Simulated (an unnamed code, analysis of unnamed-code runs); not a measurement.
# Reproducing a measured hyperfine coupling: H centre (neutral interstitial F) in BaF2, part 2 of 2

Subject: H centre (neutral interstitial F) in BaF2. Wanted: its hyperfine coupling, in one set-up (PBEsol, 96-site cell, PBEsol lattice, 420 eV, k: the single point 1/4 1/4 1/4 then 2x2x2 shifted 0.5 0.5 0.5). The model is a cell of 96 host atoms with 1 F put in. The isotropic coupling follows from the spin density at the nucleus, the nuclear g-factor and the total spin. A local or semilocal functional is the cheapest first rung.

unnamed code; PBEsol, 96-site cell, PBEsol lattice, 420 eV, k: the single point 1/4 1/4 1/4 then 2x2x2 shifted 0.5 0.5 0.5.

So far: Set-up; Relaxation, charge 0.

## (2) Relaxation, charge 0 (continued)

Level of this step: plane-wave PAW DFT, PBEsol; relaxation of all atoms of a defect supercell (unnamed code).

The steps of the relaxation:

```csv
step,energy less that of the first step (eV),largest force component (eV/Å)
1,0.0000,0.9190
2,-0.1942,0.4129
3,-0.4084,0.0729
4,-0.4252,0.0462
5,-0.4286,0.0673
6,-0.4279,0.0743
7,-0.4326,0.0076
```

Relaxation step 6 was tried and not accepted.

The run keeps the 6 symmetry operations that it works with, so distortions that break them were not tested.

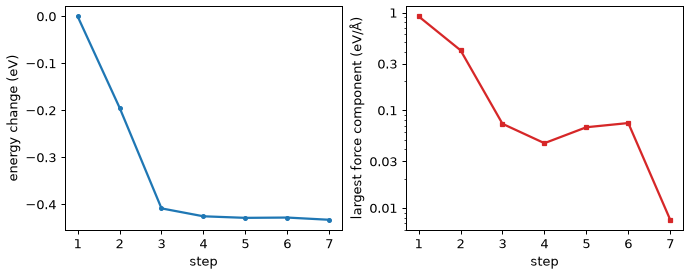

Energy and largest force along the relaxation.

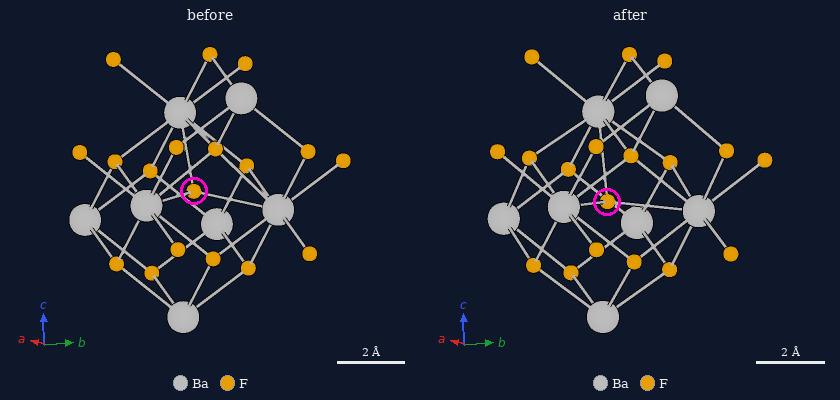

Before and after: the atoms that start within 5 Å of the centre. F97, which moves most, is ringed if it is among them.

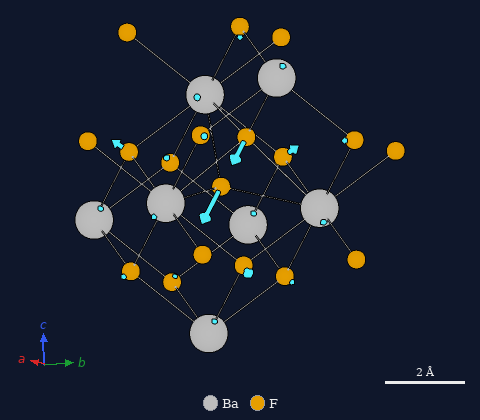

Displacements in the relaxation near the centre, exaggerated; the longest in the cell stands for 0.48 Å.

The atoms that moved most (Å):

```csv
atom,dx,dy,dz,length
F97,-0.280,-0.280,-0.280,0.484
F12,-0.202,-0.202,-0.202,0.349
F6,-0.092,0.079,0.079,0.146
F8,0.079,0.079,-0.092,0.146
F7,0.079,-0.092,0.079,0.146
F54,-0.063,0.000,0.000,0.063
F20,0.000,0.000,-0.063,0.063
F31,0.000,-0.063,0.000,0.063
```

Neighbours of F97 at the end:

```csv
atom,distance (Å)
F12,2.069
F8,2.667
F7,2.667
F6,2.667
Ba16,2.779
Ba50,2.779
Ba27,2.779
F11,2.963
F10,2.963
F9,2.963
```

Numbers from this step:

| Property | Result |
| --- | --- |
| free energy | -239825.0860 eV |
| total moment | 1.000 μB |
| integral of the absolute spin density | 1.105 μB |
| spin contamination | 0.002228 |

The relaxation ends 4.5 meV an atom lower, with a largest force component of 0.0076 eV/Å.

## (3) Contact spin densities

The relaxed structure is kept, and the final numbers are taken at the final level and k-points.

This step: plane-wave PAW DFT, PBEsol; single point of a defect supercell.

File point/input.yaml:

```yaml
crystal:
  lattice:
    - [12.27562132, 0.0, 0.0]
    - [0.0, 12.27562132, 0.0]
    - [0.0, 0.0, 12.27562132]
  atoms:
    - { symbol: Ba, position: [0.001583269, 0.001583269, 0.001583269] }
    - { symbol: Ba, position: [0.002439854, 0.252267063, 0.252267063] }
[... 3 atom lines left out ...]
    - { symbol: F, position: [0.117465068, 0.381471496, 0.381471496] }
    - { symbol: F, position: [0.381471496, 0.117465068, 0.381471496] }
    - { symbol: F, position: [0.381471496, 0.381471496, 0.117465068] }
[... 3 atom lines left out ...]
    - { symbol: F, position: [0.375047516, 0.375047516, 0.375047516] }
[... 3 atom lines left out ...]
    - { symbol: Ba, position: [0.246454581, 0.246454581, 0.499771855] }
[... 3 atom lines left out ...]
    - { symbol: F, position: [0.374996807, 0.374996807, 0.619868453] }
[... 6 atom lines left out ...]
    - { symbol: Ba, position: [0.246454581, 0.499771855, 0.246454581] }
[... 3 atom lines left out ...]
    - { symbol: F, position: [0.374996807, 0.619868453, 0.374996807] }
[... 18 atom lines left out ...]
    - { symbol: Ba, position: [0.499771855, 0.246454581, 0.246454581] }
[... 3 atom lines left out ...]
    - { symbol: F, position: [0.619868453, 0.374996807, 0.374996807] }
[... 30 atom lines left out ...]
    - { symbol: Ba, position: [0.502801813, 0.502801813, 0.502801813] }
[... 11 atom lines left out ...]
    - { symbol: F, position: [0.277729197, 0.277729197, 0.277729197] }
basis:
  ecutwfc: 420
  xc_grid: 2
hamiltonian:
  xc: pbesol
kpoints:
  mp_grid: { grid: [2, 2, 2], shift: [0.5, 0.5, 0.5] }
magnetization:
  spin_polarized: true
  initial_magnetization: 1
  spin_locking: { lock_magnetization: hard }
scf:
  occupations: { method: fermi_dirac, width: 0.01 }
  max_iter: 120
output:
  forces: true
  efg: {}
  eigenvalues: true
checkpoint:
  read: "../relax.run"
```

Run with:

```bash
$ dft run input.yaml --threads 4 --pin off --max-ram 14131MiB --backend cpu --events-out ev --progress --plain --runs-dir out
```

Numbers of over 12 decimals in the logs are rounded to 6 here.

Log:

```text
[...]
Ba: output.efg is read without spin–orbit coupling, which moves field gradients at and beside such atoms by some per cent and up to a factor of two; PAW files take it under magnetization.noncollinear and magnetization.spin_orbit
[...]
Crystal: 97 atoms, lattice volume = 1849.824 Å³
Basis set: ecut = 420 eV, 36137 PW (Γ), exchange–correlation on 180×180×180 points (8 copies of the dense FFT grid, shifted against one another)
Bands: 485, of which v1, the nominal top of the filled ones, is band 388 counted from 1 (387 counted from 0)
Symmetry: 6 space group operations
[...]
k-points: 2 of 8 (time reversal used)
[...]
Starting moments: Σ|m| = 1 μB on 97 of 97 sites; this step starts from the density that it was given
[...]
iter 1 solved again at ethr=2.94e-7 eV; its pass at ethr=3.10e-3 eV (dr2=2.28e-3 eV) is discarded
[...]
atom  12  F  V_zz =   +17.223825   η = 0.0000   by run symmetry: allowed
[...]
atom  16  Ba V_zz =    -3.758578   η = 0.0679   by run symmetry: allowed
[...]
atom  27  Ba V_zz =    -3.758578   η = 0.0679   by run symmetry: allowed
[...]
atom  31  F  V_zz =    +0.545469   η = 0.0359   by run symmetry: allowed
[...]
atom  50  Ba V_zz =    -3.758578   η = 0.0679   by run symmetry: allowed
[...]
atom  85  Ba V_zz =    +6.626625   η = 0.0000   by run symmetry: allowed
[...]
atom  97  F  V_zz =   +26.777196   η = 0.0000   by run symmetry: allowed
[...]
--- Band table (eV) ---
[...]
[... further k-points left out ...]
[key lines of the parts left out:]
SCF converged after 7 iterations
Magnetization: 1.0000 μB (388.0000 up, 387.0000 down)
Free energy (F): -239825.085172 eV
Fermi energy:    3.593413 (↑ 6.975817, ↓ 3.593335) eV
```

The job ended after 2.4 min (4 threads of AMD EPYC 9R14 (Zen 4), shared host; peak memory 8.5 GiB).

In the SCF lines HF is the Harris–Foulkes energy and dr2 the Hartree energy of the density residual, in eV; the loop may stop once dr2 is under the threshold and the program's other checks hold. Hψ counts applications of the Hamiltonian.

Read from the output:

```yaml
free_energy: -239825.0852 eV
total_moment: 1.0000 μB
integral_of_the_absolute_spin_density: 1.105 μB
spin_contamination: 0.002232
```

The largest moments in the atoms' spheres: F97 0.49, F12 0.34, F5 0.02, F10 0.02, F9 0.02, F11 0.02 μB.

Isotropic hyperfine couplings from the contact spin densities (Fermi contact term with core polarisation, no dipolar part), the largest:

```csv
atom,isotope,distance from the centre (Å),contact spin density (e/Å³),A (MHz)
F12,19F,0.79,0.367,228.9
F97,19F,1.28,0.243,151.2
Ba16,137Ba,2.54,-0.103,-7.6
Ba27,137Ba,2.54,-0.103,-7.6
Ba50,137Ba,2.54,-0.103,-7.6
Ba85,137Ba,3.51,0.0679,5.0
F89,19F,6.09,0.00806,5.0
F9,19F,3.77,0.00622,3.9
F10,19F,3.77,0.00622,3.9
F11,19F,3.77,0.00622,3.9
```

## (4) What came out

| Quantity | Value |
| --- | --- |
| 19F on the interstitial side, contact part | 151.2 MHz |
| 19F on the lattice side, contact part | 228.9 MHz |
| integral of the absolute spin density | 1.10 μB |
| time of the whole chain | 11 min on 4 threads |

In words: 19F on the interstitial side, contact part: computed 151.2 MHz, measured 742.7 MHz; 591.4 MHz (80 %) below the measurement. 19F on the lattice side, contact part: computed 228.9 MHz, measured 689.4 MHz; 460.5 MHz (67 %) below the measurement. Only the isotropic (Fermi contact) part is computed, with core polarisation; no vibrational averaging.

[Logs are printed without paths, hosts, clocks, repeated set-up lines and the standing remarks that a program may print on its own settings, such as how far it seeks lower states.]

[Hosts, paths, dates, database ids (printed as entryN), source tags and the programs' standing remarks are cut or masked in the printed files.]

[For some hosts the program warned that the k-mesh of the response run may be too coarse for force constants and the static dielectric constant; such warnings are not shown here.]
